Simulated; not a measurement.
# The complex V_Mg-Sb_N in Mg3MoN4 (Pmn2_1) at charge 0, part 2 of 2

How does the lattice of Mg3MoN4 (Pmn2_1) respond to V_Mg-Sb_N at charge 0, and which states lie at the filling edge? The model is a cell of 32 host atoms with 1 site emptied and Sb put on another atom's site.

Plane-wave PAW DFT, PBE; relaxation and single points of a defect supercell.

So far: Starting point; Relaxation, PBE.

## (2) Relaxation, PBE (continued)

Level of this step: plane-wave PAW DFT, PBE; relaxation of all atoms of a defect supercell; PAW set soft_1.

Step by step:

| step | energy less that of the first step (eV) | largest force component (eV/Å) |
| --- | --- | --- |
| 1 | 0.0000 | 44.1629 |
| 2 | -10.0038 | 11.5931 |
| 3 | -15.2596 | 5.9077 |
| 4 | -17.4210 | 4.0861 |
| 5 | -18.5020 | 2.6023 |
| 6 | -19.0889 | 1.5181 |
| 7 | -19.4271 | 0.7141 |
| 8 | -19.6701 | 0.4615 |
| 9 | -19.8293 | 0.3904 |
| 10 | -19.8667 | 0.8022 |
| 11 | -19.9122 | 0.1189 |
| 12 | -19.9151 | 0.0793 |
| 13 | -19.9163 | 0.0225 |
| 14 | -19.9164 | 0.0117 |

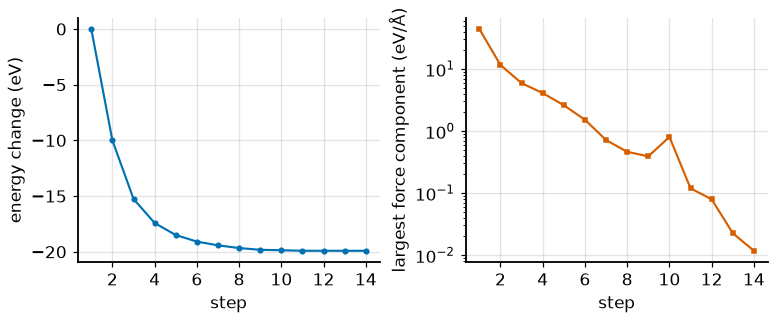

Energy and largest force along the relaxation.

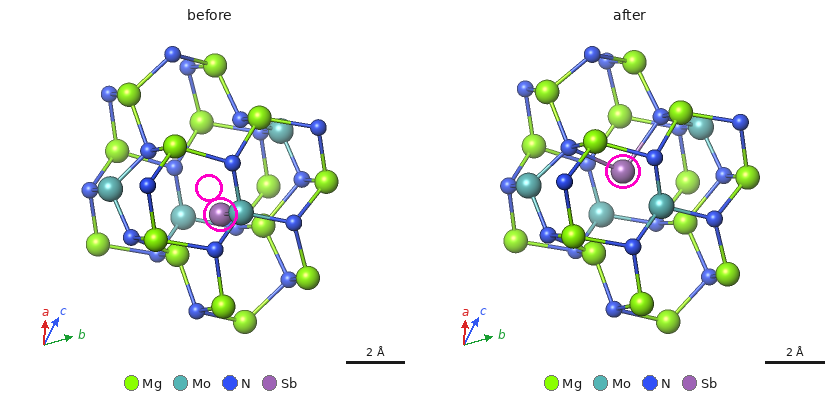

Before and after: the atoms that start within 5 Å of the centre. Sb20, which moves most, is ringed if it is among them. A ring with no atom in it marks the empty centre.

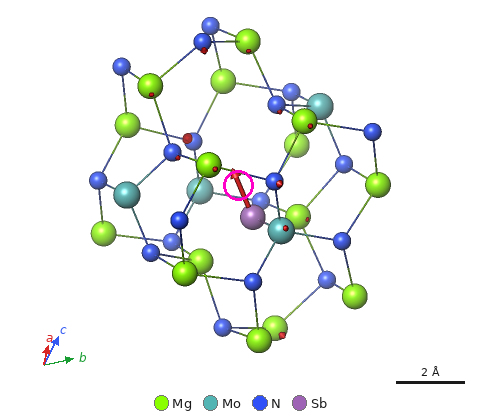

Displacements in the relaxation from the typed sites near the centre, scaled, the mean shift taken out; the longest in the cell stands for 1.47 Å. A ring marks the centre wherever it is empty.

The atoms that moved most (Å, from the sites as typed, ahead of the random displacement, the mean shift of all atoms taken out):

| atom | dx | dy | dz | length |
| --- | --- | --- | --- | --- |
| Sb20 | -0.018 | 1.407 | -0.415 | 1.467 |
| N16 | 0.013 | -0.009 | -0.517 | 0.517 |
| Mg9 | 0.002 | -0.106 | 0.276 | 0.296 |
| N17 | 0.006 | -0.005 | 0.263 | 0.263 |
| N21 | -0.008 | -0.246 | -0.036 | 0.249 |
| Mo12 | 0.006 | 0.066 | 0.146 | 0.161 |
| N29 | 0.019 | -0.085 | 0.130 | 0.156 |
| Mg8 | 0.005 | -0.024 | 0.149 | 0.151 |

The relaxed structure:

```xyz
31
Lattice="0.0000 5.8505 5.2816 6.7655 0.0000 5.2816 6.7655 5.8505 0.0000" Properties=species:S:1:pos:R:3 pbc="T T T"
Mg    8.4558    6.7118    4.4908
Mg    8.5383    6.7744    9.8074
Mg    4.9663    0.9294    4.5338
Mg    5.0545    6.7114    4.4773
Mg    8.4316    4.8206    7.3019
Mg    8.4435   10.7083    7.1160
Mg    5.0763    4.8408    1.8358
Mg    5.0862    4.8275    7.3142
Mg    6.7587    9.6006    4.8055
Mg    3.3961    1.9518    1.8868
Mg   10.1174    7.8095    7.1771
Mo    6.7631    7.8337    1.9875
Mo    6.7588    7.7070    7.0645
Mo   10.1274    3.8601    4.4891
Mo    3.3878    3.8610    4.5001
N     6.7701    3.6936    1.8873
N     6.7629    3.6980    7.9493
N    10.0834    7.9317    5.0771
N     3.4238    7.9259    5.0538
Sb    6.7386    3.3081    4.8546
N     6.7491    7.5052    5.2333
N     3.4222    3.8999    2.6505
N    10.0866    9.7602    7.9228
N     5.1787    6.8521    2.3294
N     5.1907    6.8730    7.7320
N     8.3500    6.8592    2.3645
N     8.3297    6.8709    7.7277
N    11.6544    4.7778    5.0156
N     4.9508    4.7195    5.1788
N     8.5568    4.7045    5.1529
N     1.8521    4.7721    5.0088
```

The largest force component ends at 0.0117 eV/Å, within the tolerance of 0.02 eV/Å. The energy fell by 19.92 eV, counted from the randomly displaced start.

Neighbours of the ideal centre at the end:

| atom | distance (Å) |
| --- | --- |
| Sb20 | 0.425 |
| Mo12 | 2.533 |
| N30 | 2.565 |
| N29 | 2.594 |
| Mg2 | 2.671 |
| Mg3 | 2.684 |
| N16 | 3.122 |
| N17 | 3.153 |

## (3) Levels and charges at this geometry

This run also reports how far each state near the gap is spread, and the spin density at the nuclei.

q0_M2.point/input.yaml

```yaml
crystal:
  checkpoint: "../q0_M2.relax.run"
  host: checkpoint
basis:
  ecutwfc: 420
  xc_grid: 2
hamiltonian:
  xc: pbe
  pseudopotentials: { kind: paw, paw: { folder: soft_1 } }
kpoints:
  mp_grid: { grid: [1, 1, 1], shift: [0.25, 0.25, 0.25] }
magnetization:
  spin_polarized: true
  initial_magnetization: 2
  spin_locking: { lock_magnetization: hard }
scf:
  occupations: { method: fixed }
  max_iter: 80
output:
  forces: true
  eigenvalues: true
  charged_corrections:
    epsilon: [5.29, 5.03, 5.43]
    static_epsilon: [10.26, 9.29, 11.73]
    defect_position: [0.210826, 0.717461, 0.282539]
  eigenstates: { localisation: true }
  populations: true
  efg: {}
  band_densities: [{ bands: [v1, v1] }, { bands: [c1, c1] }]
  write_density: true
  write_potential: true
  volumetric_format: npy
  elf: true
checkpoint:
  read: "../q0_M2.relax.run"
  write: "../q0_M2.point.run"
  compress: false
  write_wavefunctions: false
  write_every: 100000
```

Started as:

```sh
dft run input.yaml --threads 4 --pin off --max-ram 15073MiB --backend cpu --events-out ev --progress --plain --runs-dir out
```

Numbers of over 12 decimals in the logs are rounded to 6 here.

The program printed:

```text
[...]
crystal.checkpoint: the structure is that of <dir>, a `relax` run, at its step 14: its result, under pbe at a charge of 0 e; 31 atoms read, 0 with a starting moment; crystal.structure_sha256 for this input is
Mo, Sb: output.efg is read without spin–orbit coupling, which moves field gradients at and beside such atoms by some per cent and up to a factor of two; PAW files take it under magnetization.noncollinear and magnetization.spin_orbit
[...]
Crystal: 31 atoms, lattice volume = 418.107 Å³
Basis set: ecut = 420 eV, 8169 PW (Γ), exchange–correlation on 108×120×120 points (8 copies of the dense FFT grid, shifted against one another)
Bands: 160, of which v1, the nominal top of the filled ones, is band 128 counted from 1 (127 counted from 0)
Symmetry: 1 space group operations
[...]
k-points: 1
[...]
Stability of the state it starts from, as read at its close in the collinear treatment: not read negative (Ritz values of 1 − χ₀K, real part plus size of imaginary part, from 1.1 to 1.3, by its mixing steps under no symmetry); [...]
Starting moments: Σ|m| = 2 μB on 31 of 31 sites; this step starts from the density that it was given
[...]
SCF iter   1: F=—  HF=-53250.074013 eV  |F-HF|=—  |Δ(HF+E_count)|=         —  Δρ=7.06e-7 (↑6.84e-7 ↓7.06e-7)  dr2=9.78e-9  dr2_m=1.53e-10  M=2.000 μB ∫|m|=2.081 μB  β_m=0.30  ethr=1.20e-11  ⟨swp⟩=3.5  Hψ=796  notcnv=0
[...]
SCF iter   2: F=-53250.074013 eV  HF=-53250.074013 eV  |F-HF|=1.26e-9  |Δ(HF+E_count)|=  4.37e-10  Δρ=4.77e-7 (↑4.61e-7 ↓4.77e-7)  dr2=4.15e-9  dr2_m=1.05e-10  M=2.000 μB ∫|m|=2.081 μB  ethr=3.82e-12  ⟨swp⟩=6.0  Hψ=1471  notcnv=0
SCF 1 converged in 2 iterations: F = -53250.074013 eV  dr2 = 4.15e-9
[...]
SCF converged after 2 iterations
[...]
Magnetization: 2.0000 μB (129.0000 up, 127.0000 down)
Absolute magnetization: 2.0818 μB (∫|ρ↑−ρ↓|, with the PAW one-centre terms)
[...]
Per-site moments (μB) at R_I (Å): [(0.00596585, 0.834591), (0.013938, 0.850272), (0.012793, 0.850019), [... 28 left out ...]
Free energy (F): -53250.074013 eV
[...]
Internal energy: -53250.074013 eV  (E = F + TS)
E sigma→0 (E₀):  -53250.074013 eV
Fermi energy:    9.404260 (↑ 9.404260, ↓ 8.657794) eV
[...]
--- Forces (eV/Å), atoms counted from 1 ---
  atom   1  Mg    -0.00124615    -0.00221810     0.00122426
  atom   2  Mg    -0.00013559    -0.00079718    -0.00041104
  atom   3  Mg     0.00000922    -0.00128565    -0.00011570
  [... 8 atoms left out ...]
  atom  12  Mo    -0.00048955    -0.01171569     0.00165046
  atom  13  Mo    -0.00054355     0.00627505     0.00321101
  [... 2 atoms left out ...]
  atom  16  N      0.00041474    -0.00445705     0.00397820
  atom  17  N      0.00099155     0.01030125     0.00259150
  [... 2 atoms left out ...]
  atom  20  Sb    -0.00264662     0.00422880    -0.00131521
  [... 6 atoms left out ...]
  atom  27  N      0.00132045     0.00083176    -0.00107567
  [... 1 atom left out ...]
  atom  29  N      0.00639175     0.00038973     0.00140461
  atom  30  N      0.00168976     0.00003693    -0.00046028
  [... 1 atom left out ...]
  max |Σ_I F_I| component: 2.89e-5 eV/Å
--- PAW observables at the nuclei: V_zz in 10²¹ V/m², potentials from the cell's mean, atoms counted from 1 ---
  [... 2 lines on atoms farther from the defect left out ...]
  atom   2  Mg V_zz =    +2.462664   η = 0.4154   by run symmetry: allowed
            electrostatic potential = -1103.655364 V   contact ρ = 7827.904808 e/Å³   contact ρ_s (e/Å³): all electrons +0.567800, valence +0.559363
  atom   3  Mg V_zz =    +2.600163   η = 0.3361   by run symmetry: allowed
[...]
atom  12  Mo V_zz =   +12.827176   η = 0.2736   by run symmetry: allowed
[...]
atom  13  Mo V_zz =    +7.393833   η = 0.3021   by run symmetry: allowed
[...]
atom  16  N  V_zz =    +0.404394   η = 0.4782   by run symmetry: allowed
[...]
atom  17  N  V_zz =    +2.555322   η = 0.2480   by run symmetry: allowed
[...]
atom  20  Sb V_zz =   -36.604365   η = 0.1759   by run symmetry: allowed
[...]
atom  27  N  V_zz =    +0.701636   η = 0.5264   by run symmetry: allowed
[...]
atom  29  N  V_zz =    +4.212865   η = 0.0802   by run symmetry: allowed
[...]
atom  30  N  V_zz =    +3.903942   η = 0.1253   by run symmetry: allowed
[...]
--- Band table (eV) ---
[...]
--- Löwdin populations: 31 sites ---
  site symbol       q [e]    m [muB]
     0     Mg      8.5089     0.0151
     1     Mg      8.5665     0.0504
     2     Mg      8.5653     0.0477
  [... 8 atoms left out ...]
    11     Mo     13.3340     0.4309
    12     Mo     12.9390     0.0127
  [... 2 atoms left out ...]
    15      N      6.1887    -0.0003
    16      N      6.1705     0.1328
  [... 2 atoms left out ...]
    19     Sb     14.7790     0.3895
  [... 6 atoms left out ...]
    26      N      6.3090     0.0222
  [... 1 atom left out ...]
    28      N      6.0955     0.0899
    29      N      6.0884     0.0998
  [... 1 atom left out ...]
  spilling = 0.007504 (of n_electrons = 256.000000)
--- Band densities, each state counted as filled ---
  window                                       electrons  max residual (eV)  cut levels
  bands: [v1, v1]                    1.000000 + 1.000000             1.4e-5           0
  bands: [c1, c1]                    1.000000 + 1.000000             8.9e-6           0
```

Elapsed: 9.6 s, on 4 threads of Arm Neoverse V1, shared host; peak memory 1 GiB; 35 s of CPU time.

States next to the filling edge at the first k-point, on the run's own zero (eigenstates.tsv). The participation number counts the atoms that a state is spread over, of 31; bands count from 0.

| spin | band | energy (eV) | occupation | participation | largest share on | share |
| --- | --- | --- | --- | --- | --- | --- |
| down | 121 | 7.143 | 1.00 | 15.1 | N24 | 0.14 |
| down | 122 | 7.202 | 1.00 | 14.0 | N25 | 0.13 |
| down | 123 | 7.253 | 1.00 | 14.8 | N31 | 0.14 |
| down | 124 | 7.422 | 1.00 | 11.6 | N16 | 0.16 |
| down | 125 | 7.506 | 1.00 | 12.6 | N16 | 0.16 |
| down | 126 | 8.658 | 1.00 | 7.5 | Sb20 | 0.23 |
| down | 127 | 9.582 | 0.00 | 13.9 | Sb20 | 0.16 |
| down | 128 | 9.904 | 0.00 | 9.4 | Mo12 | 0.22 |
| down | 129 | 10.600 | 0.00 | 9.3 | Mo12 | 0.26 |
| down | 130 | 10.723 | 0.00 | 11.6 | Mo12 | 0.19 |
| down | 131 | 10.879 | 0.00 | 9.8 | Mo15 | 0.22 |
| up | 123 | 7.198 | 1.00 | 13.6 | N31 | 0.16 |
| up | 124 | 7.397 | 1.00 | 11.3 | N16 | 0.17 |
| up | 125 | 7.457 | 1.00 | 12.9 | N16 | 0.15 |
| up | 126 | 8.494 | 1.00 | 7.7 | Sb20 | 0.22 |
| up | 127 | 9.149 | 1.00 | 13.4 | Sb20 | 0.14 |
| up | 128 | 9.404 | 1.00 | 8.9 | Mo12 | 0.23 |
| up | 129 | 10.368 | 0.00 | 8.1 | Mo12 | 0.30 |
| up | 130 | 10.530 | 0.00 | 11.3 | Mo12 | 0.19 |
| up | 131 | 10.811 | 0.00 | 9.9 | Mo14 | 0.21 |
| up | 132 | 10.952 | 0.00 | 12.1 | Mo13 | 0.20 |
| up | 133 | 11.028 | 0.00 | 11.1 | Mo15 | 0.19 |

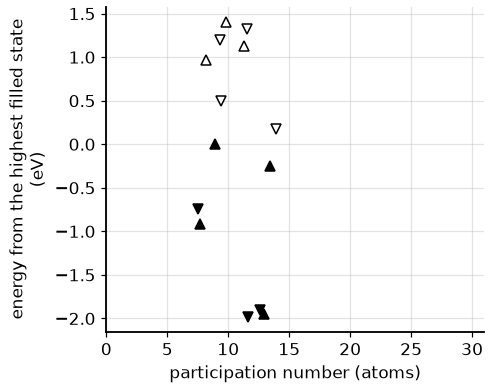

States next to the filling edge at the first k-point: energy against spread. Filled marks are occupied, open marks empty; triangles up and down are the spins.

Under PBE at one point at (¼, ¼, ¼), the highest filled state is spin up, spread over 9 of 31 atoms, and the lowest empty one, 0.18 eV above it, is spin down, spread over 14 of 31 atoms.

Valence electrons by atom (Löwdin), nearest atoms first, with the excess over far atoms of the same element, which can also hold differences between inequivalent host sites (the log counts sites from 0):

| atom | distance from the centre (Å) | electrons | excess |
| --- | --- | --- | --- |
| Sb20 | 0.43 | 14.779 | - |
| Mo12 | 2.53 | 13.334 | - |
| N30 | 2.56 | 6.088 | -0.170 |
| N29 | 2.59 | 6.095 | -0.163 |
| Mg2 | 2.67 | 8.567 | 0.064 |
| Mg3 | 2.68 | 8.565 | 0.063 |
| N16 | 3.12 | 6.189 | -0.070 |
| N17 | 3.15 | 6.171 | -0.088 |

The largest moments in the atoms' spheres: Mo12 0.16, Sb20 0.10, N17 0.08, N26 0.08, N30 0.07, N24 0.07 μB.

Contact couplings A = (2/3) μ0 ge μB gN μN ρs / (2S h), for each element's most abundant magnetic isotope:

| atom | isotope | distance from the centre (Å) | contact spin density (e/Å³) | A (MHz) |
| --- | --- | --- | --- | --- |
| Sb20 | 121Sb | 0.43 | 11.7 | 935.5 |
| N30 | 14N | 2.56 | 1.00 | 24.0 |
| Mo12 | 95Mo | 2.53 | -0.912 | 19.8 |
| N29 | 14N | 2.59 | 0.785 | 18.8 |
| Mg2 | 25Mg | 2.67 | 0.568 | -11.5 |
| Mg3 | 25Mg | 2.68 | 0.498 | -10.1 |
| Mg1 | 25Mg | 4.20 | 0.412 | -8.4 |
| Mo14 | 95Mo | 3.52 | 0.248 | -5.4 |
| Mg4 | 25Mg | 4.21 | 0.252 | -5.1 |
| N18 | 14N | 3.54 | 0.150 | 3.6 |

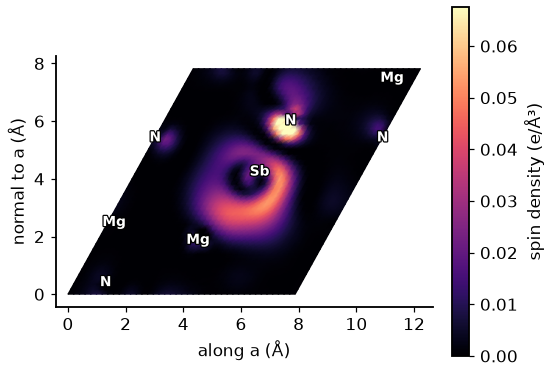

Spin density in the ac plane at fractional y = 0.717, through the centre, with atoms of Mg and Sb and N within 0.45 Å of it.

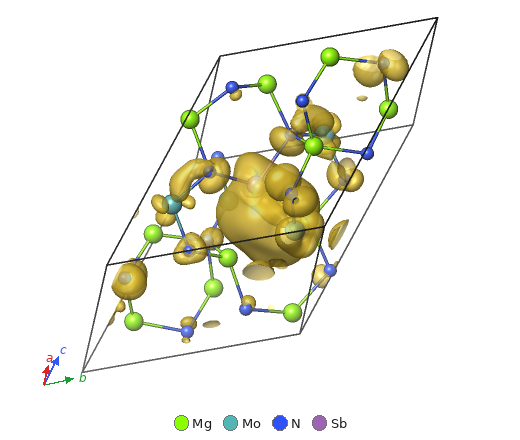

Surface of spin density = 0.013 e/Å³, which holds about 70 % of the integral of its size.

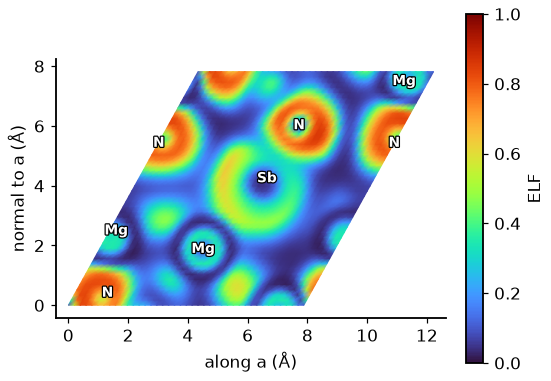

ELF in the ac plane at fractional y = 0.717, through the centre, with atoms of Mg and Sb and N within 0.45 Å of it. It is the smooth field of the valence electrons, not physical close to the nuclei.

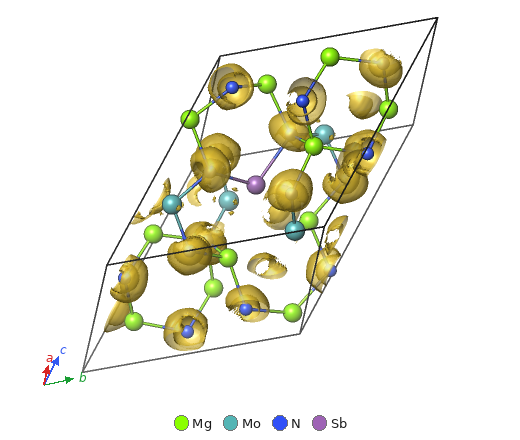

Surface of ELF = 0.8.

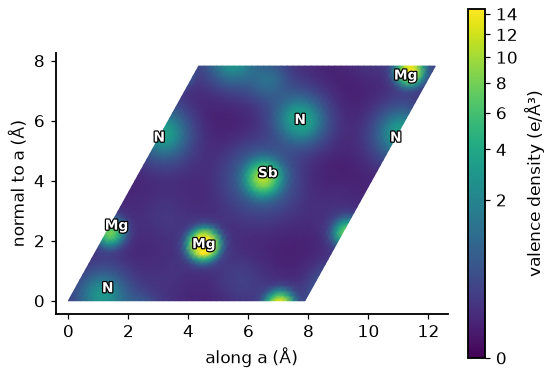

Valence density in the ac plane at fractional y = 0.717, through the centre, with atoms of Mg and Sb and N within 0.45 Å of it. It is the smooth field of the valence electrons, not physical close to the nuclei. The colour scale is stretched toward low values.

## (4) A series in cutoff

q0_M2.s0/input.yaml

```yaml
crystal:
  checkpoint: "../q0_M2.relax.run"
  host: checkpoint
basis:
  ecutwfc: 250
  xc_grid: 2
hamiltonian:
  xc: pbe
  pseudopotentials: { kind: paw, paw: { folder: soft_1 } }
kpoints:
  mp_grid: { grid: [1, 1, 1], shift: [0.25, 0.25, 0.25] }
magnetization:
  spin_polarized: true
  initial_magnetization: 2
  spin_locking: { lock_magnetization: hard }
scf:
  occupations: { method: fixed }
  max_iter: 80
output:
  forces: true
  eigenvalues: true
  charged_corrections:
    epsilon: [5.29, 5.03, 5.43]
    static_epsilon: [10.26, 9.29, 11.73]
    defect_position: [0.210826, 0.717461, 0.282539]
checkpoint:
  write: "../q0_M2.s0.run"
  compress: false
  write_wavefunctions: false
  write_every: 100000
```

Single points on the same structure, on Arm Neoverse V1, shared host:

| setting | threads | energy less the last (eV) | largest force (eV/Å) | SCF cycles | time | peak memory (GiB) |
| --- | --- | --- | --- | --- | --- | --- |
| 250 | 4 | 16.6933 | 0.155 | 15 | 6 s | 0.65 |
| 300 | 4 | 3.5199 | 0.067 | 16 | 7.6 s | 0.75 |
| 350 | 4 | 0.6385 | 0.014 | 16 | 9.5 s | 0.87 |
| 460 | 4 | 0.0170 | 0.012 | 16 | 13 s | 1.1 |
| 520 | 4 | 0.0100 | 0.012 | 16 | 16 s | 1.3 |
| 800 | 4 | 0.0000 | 0.011 | 16 | 28 s | 2.2 |

## (5) Results

```yaml
charge: 0
total_moment: 2.00 μB, locked in the input
energy_over_the_lowest_state_of_this_charge_uncorrected: 0.17 eV
energy_gained_in_the_first_finished_relaxation_of_this_state_as_set_up: 19.92 eV, from the randomly displaced start
largest_displacement_from_the_ideal_sites: 1.47 Å
atoms_nearest_to_the_centre: Sb 0.43, Mo 2.53, N 2.56, N 2.59, Mg 2.67, Mg 2.68 Å
highest_filled_state_at_the_first_k_point: spin up, spread over 9 of 31 atoms
lowest_empty_state_at_the_first_k_point: 0.18 eV above it, spin down, spread over 14 of 31 atoms
largest_contact_hyperfine_coupling: 935 MHz (121Sb, Sb20)
```

What this shows: At charge 0 the cell relaxes by 19.92 eV from its start (a figure that depends in part on that start) in its first finished relaxation; after the last one (PBE) atoms stand up to 1.47 Å from the ideal sites; at the first k-point the highest filled state is spread over 9 of 31 atoms and the lowest empty one lies 0.18 eV above it. Another run of this charge, with another spin or start, lies 0.17 eV lower under PBE at one point at (¼, ¼, ¼), a margin that sampling or further relaxation can turn. The energy fell by 19.916 eV from the randomly displaced start; against the sites as typed, Sb20 ends farthest off, by 1.47 Å, once the mean shift is taken out. Keep in mind: one k-point off the zone centre stands for the whole zone; the images are only 7.9 Å apart; PBE makes the gap too small and tends to spread out bound carriers; spin–orbit coupling, which can matter with heavy atoms, is left out.

[Logs are printed without paths, hosts, clocks, repeated set-up lines and the standing remarks that a program may print on its own settings, such as how far it seeks lower states.]

[Hosts, paths, dates, database ids (printed as entryN), source tags and the programs' standing remarks are cut or masked in the printed files.]

[A defect's name tells the site on which it was built; relaxed atoms can leave that site.]

[For some hosts the program warned that the k-mesh of the response run may be too coarse for force constants and the static dielectric constant; such warnings are not shown here.]
